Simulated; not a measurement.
# HfO2 (P2_1/c), small polaron or free hole, part 2 of 2

Aim: find out whether an added hole stays on one O atom in HfO2 (P2_1/c) by distorting the lattice there, how its energy compares with the band edge, and how the answer depends on the level of theory. The model is a cell of 96 host atoms.

Plane-wave PAW DFT, PBE0 form with 0.202 exact exchange; relaxation of all atoms of a supercell at fixed charge in a uniform background.

So far. Step 2 (Relaxation with the hole, PBE0 (α = 0.202)): The sizes of the moments in the atoms' spheres add to about 1.1 μB, shared by about 18 atoms in effect: the carrier has spread out.

In doubt: the hybrid run may have settled on a false gap or state (in some of the runs), so the values of those runs are not to be relied on.

### 3. The states that it is compared with

Its energy has a meaning only beside the cell without the carrier and the carrier left in the undistorted cell, under the same functional.

Times on 1 × NVIDIA H100 80GB HBM3 with 10 threads of AMD EPYC 7R13 (Zen 3), shared host:

```csv
charge,start,kind,largest moment on one atom (μB),time
0,ideal sites,relaxation,-,29 s
+1,the relaxed neutral cell,"single point, state in doubt",0.03,24 s
```

### 4. States in the gap, PBE0 (α = 0.202)

A single point on the relaxed atoms asks for the levels and how far each is spread.

qp1_M1_trap.hyb/input.yaml reads:

```yaml
crystal:
  checkpoint: "../qp1_M1_trap.hrelax.run"
  host: checkpoint
total_charge: 1
basis:
  ecutwfc: 420
  xc_grid: 2
hamiltonian:
  xc: { preset: pbe0, exx: 0.202 }
kpoints:
  mp_grid: { grid: [1, 1, 1] }
magnetization:
  spin_polarized: true
  initial_magnetization: 1
  spin_locking: { lock_magnetization: hard }
scf:
  occupations: { method: fixed }
  max_iter: 100
output:
  forces: true
  charged_corrections:
    epsilon: [[5.04, 0.0, 0.14], [0.0, 5.06, 0.0], [0.14, 0.0, 4.75]]
    static_epsilon: [[20.63, 0.0, 1.36], [0.0, 18.82, 0.0], [1.36, 0.0, 15.26]]
    defect_position: [0.535615, 0.581335, 0.420444]
  eigenvalues: true
  eigenstates: { localisation: true }
  populations: true
  efg: {}
  write_density: true
  write_potential: true
  volumetric_format: npy
checkpoint:
  read: "../qp1_M1_trap.hrelax.run"
  write: "../qp1_M1_trap.hyb.run"
  compress: false
  write_wavefunctions: true
  write_every: 100000
```

Run with:

```bash
$ dft run input.yaml --threads 10 --pin off --max-ram 65945MiB --backend cuda --events-out ev --progress --plain --runs-dir out
```

Numbers of over 12 decimals in the logs are rounded to 6 here.

The program printed:

```text
[...]
crystal.checkpoint: the structure is that of <dir>, a `relax` run, at its step 16: its result, under {"exchange":"pbe","correlation":"pbe","exx":{"coeff":0.202,"omega":null}} at a charge of 1 e; 96 atoms read, 1 with a starting moment; [...]
Hf: output.efg is read without spin–orbit coupling, which moves field gradients at and beside such atoms by some per cent and up to a factor of two; PAW files take it under magnetization.noncollinear and magnetization.spin_orbit
[...]
GPU FFT provider: cuFFT
GPU libraries: cuBLAS 13.8.2, cuFFT 12.4.0, cuSOLVER 12.3.4
Crystal: 96 atoms, lattice volume = 1096.717 Å³
Basis set: ecut = 420 eV, 21483 PW (Γ), exchange–correlation on 144×144×144 points (8 copies of the dense FFT grid, shifted against one another)
Bands: 730, of which v1, the nominal top of the filled ones, is band 608 counted from 1 (607 counted from 0)
Symmetry: 1 space group operations
[...]
k-points: 1
[...]
Stability of the state it starts from, as read at its close in the collinear treatment: not read, because the functional holds exact exchange (a hybrid, or Hartree-Fock), whose exchange loop this test does not read (fock_operator); its run was given moments
[...]
GPU buffer pool allocated for 373248 grid points (all kernels)
[...]
Frozen-core exchange: fock
[...]
atom  73  Hf V_zz =   +12.299430   η = 0.1489   by run symmetry: allowed
[...]
atom  81  O  V_zz =    -1.430910   η = 0.5382   by run symmetry: allowed
[...]
atom  84  O  V_zz =    -1.433614   η = 0.5403   by run symmetry: allowed
[...]
atom  88  Hf V_zz =   +12.312033   η = 0.1459   by run symmetry: allowed
[...]
atom  91  O  V_zz =    +1.066181   η = 0.9724   by run symmetry: allowed
[...]
atom  93  O  V_zz =    -1.433312   η = 0.5408   by run symmetry: allowed
[...]
F Makov-Payne    = n/a  (the rows are of the electrons' constant alone; dft place-levels tells what screens the charge)
[...]
--- Band table (eV) ---
[...]
--- Löwdin populations: 96 sites ---
  site symbol       q [e]    m [muB]
     0     Hf     24.4558    -0.0005
     1     Hf     24.4556    -0.0136
[...]
10      O      6.6725     0.0768
[...]
21      O      6.6725     0.0769
[...]
34      O      6.6726     0.0765
[...]
72     Hf     24.4556    -0.0136
[...]
80      O      6.6726     0.0766
  [... 2 atoms left out ...]
    83      O      6.6727     0.0768
  [... 3 atoms left out ...]
    87     Hf     24.4556    -0.0136
  [... 2 atoms left out ...]
    90      O      6.7303    -0.0001
  [... 1 atom left out ...]
    92      O      6.6726     0.0767
  [... 3 atoms left out ...]
  spilling = 0.002679 (of n_electrons = 1215.000000)
[key lines of the parts left out:]
Magnetization: 1.0000 μB (608.0000 up, 607.0000 down)
Free energy (F): -539535.578084 eV
Fermi energy:    13.102547 (↑ 13.102547, ↓ 13.095738) eV
```

The job ended after 32 s (1 × NVIDIA H100 80GB HBM3 with 10 threads of AMD EPYC 7R13 (Zen 3), shared host; peak memory 2.8 GiB; 3.2 min of CPU time).

In the SCF lines HF is the Harris–Foulkes energy and dr2 the Hartree energy of the density residual, in eV; the loop may stop once dr2 is under the threshold and the program's other checks hold. Hψ counts applications of the Hamiltonian.

States next to the filling edge at the first k-point, on the run's own zero (eigenstates.tsv). The participation number counts the atoms that a state is spread over, of 96; bands count from 0.

```csv
spin,band,energy (eV),occupation,participation,largest share on,share
down,601,12.732,1.00,31.3,O23,0.06
down,602,12.733,1.00,31.3,O96,0.06
down,603,12.777,1.00,15.9,O22,0.09
down,604,12.778,1.00,15.9,O23,0.09
down,605,12.935,1.00,68.9,O21,0.02
down,606,13.096,1.00,18.2,O9,0.06
down,607,14.052,0.00,17.9,O23,0.06
down,608,19.154,0.00,73.6,Hf3,0.02
down,609,19.533,0.00,70.6,Hf75,0.02
down,610,19.533,0.00,70.6,Hf74,0.02
down,611,19.642,0.00,72.2,Hf26,0.02
up,602,12.624,1.00,47.2,O83,0.03
up,603,12.624,1.00,47.1,O24,0.03
up,604,12.650,1.00,34.1,O21,0.04
up,605,12.840,1.00,19.4,O34,0.06
up,606,12.916,1.00,68.9,O9,0.02
up,607,13.102,1.00,19.1,O9,0.06
up,608,19.162,0.00,73.6,Hf3,0.02
up,609,19.538,0.00,70.6,Hf75,0.02
up,610,19.538,0.00,70.6,Hf74,0.02
up,611,19.649,0.00,72.2,Hf25,0.02
up,612,19.715,0.00,70.8,Hf3,0.02
```

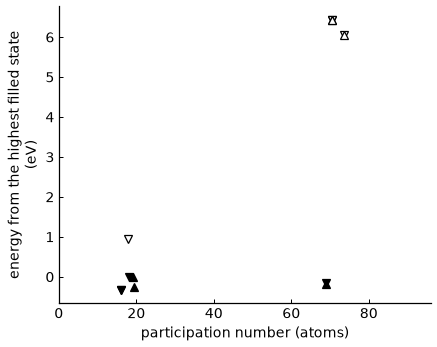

States next to the filling edge at the first k-point: energy against spread. Filled marks are occupied, open marks empty; triangles up and down are the spins.

Under PBE0 form with 0.202 exact exchange at the zone centre alone, the highest filled state is spin up, spread over 19 of 96 atoms, and the lowest empty one, 0.95 eV above it, is spin down, spread over 18 of 96 atoms.

Löwdin populations of the atoms near the centre, and their excess over far atoms of the same element, which can also hold differences between inequivalent host sites (the log counts sites from 0):

```csv
atom,distance from the centre (Å),electrons,excess
O84,0.04,6.673,-0.033
Hf2,2.05,24.456,0.000
Hf73,2.06,24.456,0.000
Hf88,2.14,24.456,0.000
O91,2.52,6.730,0.025
O22,2.57,6.673,-0.033
O81,2.76,6.673,-0.033
O11,2.79,6.673,-0.033
```

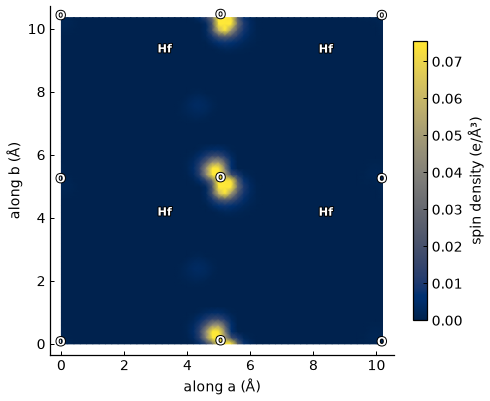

Spin density in the ab plane at fractional z = 0.420, through the centre, with atoms of Hf and O within 0.45 Å of it.

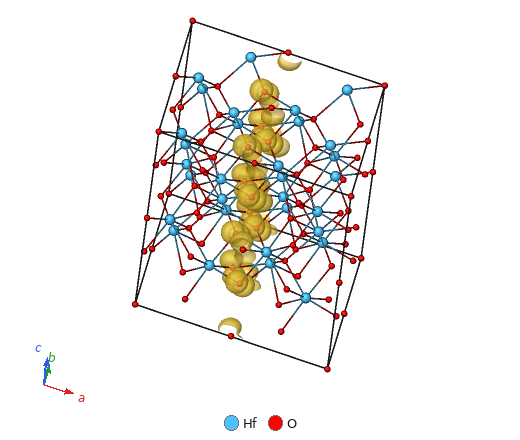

Surface of spin density = 0.011 e/Å³, which holds about 70 % of the integral of its size. Bonds to atoms that aren't drawn are left out.

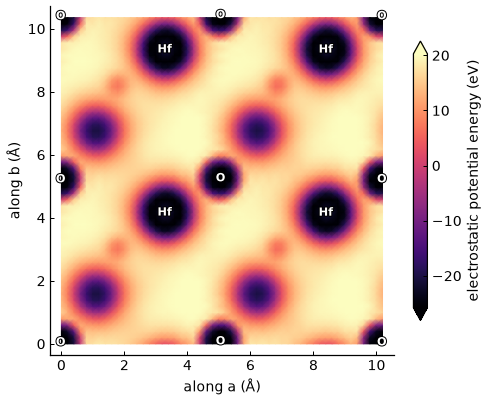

Electrostatic potential energy in the ab plane at fractional z = 0.420, through the centre, with atoms of Hf and O within 0.45 Å of it. With pseudopotentials it is smooth inside the atoms' cores, unlike the true potential.

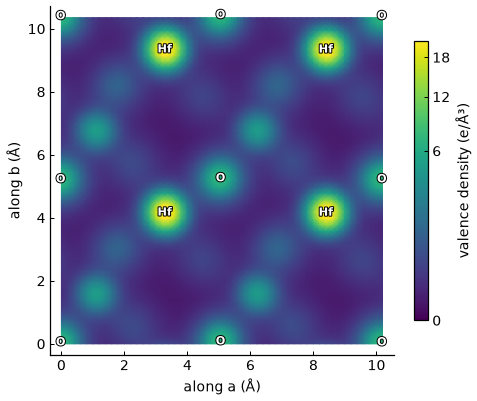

Valence density in the ab plane at fractional z = 0.420, through the centre, with atoms of Hf and O within 0.45 Å of it. It is the smooth field of the valence electrons, not physical close to the nuclei. The colour scale is stretched toward low values.

Uncorrected and at zero smearing, the relaxed cell lies 0.10 eV below the carrier in the undistorted cell.

No level is given here: the program refused to align this charged cell with the host.

### 5. Relaxing again with PBEsol

As a control, the same structure relaxes without exact exchange or U. The start is the structure of PBE0 (α = 0.202), where the carrier had already spread, so this step is a weak test of trapping.

qp1_M1_trap.semirelax/input.yaml reads:

```yaml
crystal:
  checkpoint: "../qp1_M1_trap.hrelax.run"
  host: checkpoint
total_charge: 1
basis:
  ecutwfc: 420
  xc_grid: 2
hamiltonian:
  xc: pbesol
kpoints:
  mp_grid: { grid: [1, 1, 1] }
magnetization:
  spin_polarized: true
  initial_magnetization: 1
  spin_locking: { lock_magnetization: hard }
scf:
  occupations: { method: fermi_dirac, width: 0.01 }
  max_iter: 100
output:
  forces: true
  charged_corrections:
    epsilon: [[5.04, 0.0, 0.14], [0.0, 5.06, 0.0], [0.14, 0.0, 4.75]]
    static_epsilon: [[20.63, 0.0, 1.36], [0.0, 18.82, 0.0], [1.36, 0.0, 15.26]]
    defect_position: [0.535615, 0.581335, 0.420444]
relax:
  f_tol: 0.02
  max_steps: 60
  escape_saddle: false
checkpoint:
  read: "../qp1_M1_trap.hrelax.run"
  write: "../qp1_M1_trap.semirelax.run"
  compress: false
  write_wavefunctions: true
  write_every: 100000
```

It took 7.1 s on 1 × NVIDIA H100 80GB HBM3 with 10 threads; peak memory 2.5 GiB.

The relaxation took 4 steps and gained 0.03 eV.

From the single point at the end of this step. The sizes of the moments in the atoms' spheres add to about 1.0 μB, shared by more than 30 atoms in effect: the carrier has spread out.

No level is given here: the program refused to align this charged cell with the host.

### 6. Atoms held, PBE0 (α = 0.2)

With the atoms held, the share of exact exchange is changed, to see how the carrier and its level follow it. The carrier had already spread in this structure, so this step can't test trapping.

qp1_M1_trap.hyb2/input.yaml reads:

```yaml
crystal:
  checkpoint: "../qp1_M1_trap.hrelax.run"
  host: checkpoint
total_charge: 1
basis:
  ecutwfc: 420
  xc_grid: 2
hamiltonian:
  xc: { preset: pbe0, exx: 0.2 }
kpoints:
  mp_grid: { grid: [1, 1, 1] }
magnetization:
  spin_polarized: true
  initial_magnetization: 1
  spin_locking: { lock_magnetization: hard }
scf:
  occupations: { method: fixed }
  max_iter: 100
output:
  forces: true
  charged_corrections:
    epsilon: [[5.04, 0.0, 0.14], [0.0, 5.06, 0.0], [0.14, 0.0, 4.75]]
    static_epsilon: [[20.63, 0.0, 1.36], [0.0, 18.82, 0.0], [1.36, 0.0, 15.26]]
    defect_position: [0.535615, 0.581335, 0.420444]
  eigenvalues: true
  eigenstates: { localisation: true }
  populations: true
  efg: {}
  write_density: true
  write_potential: true
  volumetric_format: npy
checkpoint:
  read: "../qp1_M1_trap.hrelax.run"
  write: "../qp1_M1_trap.hyb2.run"
  compress: false
  write_wavefunctions: true
  write_every: 100000
```

It took 33 s on 1 × NVIDIA H100 80GB HBM3 with 10 threads; peak memory 2.8 GiB.

The sizes of the moments in the atoms' spheres add to about 1.1 μB, shared by about 18 atoms in effect: the carrier has spread out.

No level is given here: the program refused to align this charged cell with the host.

### 7. All levels of theory side by side

```csv
level of theory,atoms,atoms that share the moment,localised,time for the trial state
PBE0 (α = 0.202) †,relaxed,about 18,no,4.1 min
PBEsol,relaxed,more than 30,no,16 s
PBE0 (α = 0.2) †,held,about 18,no,33 s
```

† Here the hybrid relaxation or its single point carries a warning about the state that it reached (a narrow gap in its semilocal warm-up or between frontier levels), so a lower state with the carrier may exist.

### 8. Results

| Item | Value |
| --- | --- |
| carrier localised (PBEsol) | no |
| state found, lowest state in doubt (PBE0 (α = 0.202)) | spread out |

What this shows: With PBE0 (α = 0.202) the hole did not stay localised from this start: it is shared by about 18 of the 96 atoms in effect. The hybrid relaxation or its single point carries a warning about the state that it reached (a narrow gap in its semilocal warm-up or between frontier levels), so a lower state with the carrier may exist; the numbers describe the state found. It spreads at every relaxed level of theory in the table. Semilocal functionals favour spread carriers, so their answer alone decides nothing. A relaxation step took 13 s with PBE0 (α = 0.202) and 1.8 s with PBEsol. The point with the carrier in the undistorted cell ran without the search for lower states. One trial site was relaxed, so another site or form can lie lower. What this leaves open: sampling at the zone centre alone can move energies of charged and open-shell states by tenths of an eV or more in cells of this size; spin–orbit coupling, which can matter with heavy atoms, is left out.

[Logs are printed without paths, hosts, clocks, repeated set-up lines and the standing remarks that a program may print on its own settings, such as how far it seeks lower states.]

[Hosts, paths, dates, database ids (printed as entryN), source tags and the programs' standing remarks are cut or masked in the printed files.]

[For some hosts the program warned that the k-mesh of the response run may be too coarse for force constants and the static dielectric constant; such warnings are not shown here.]
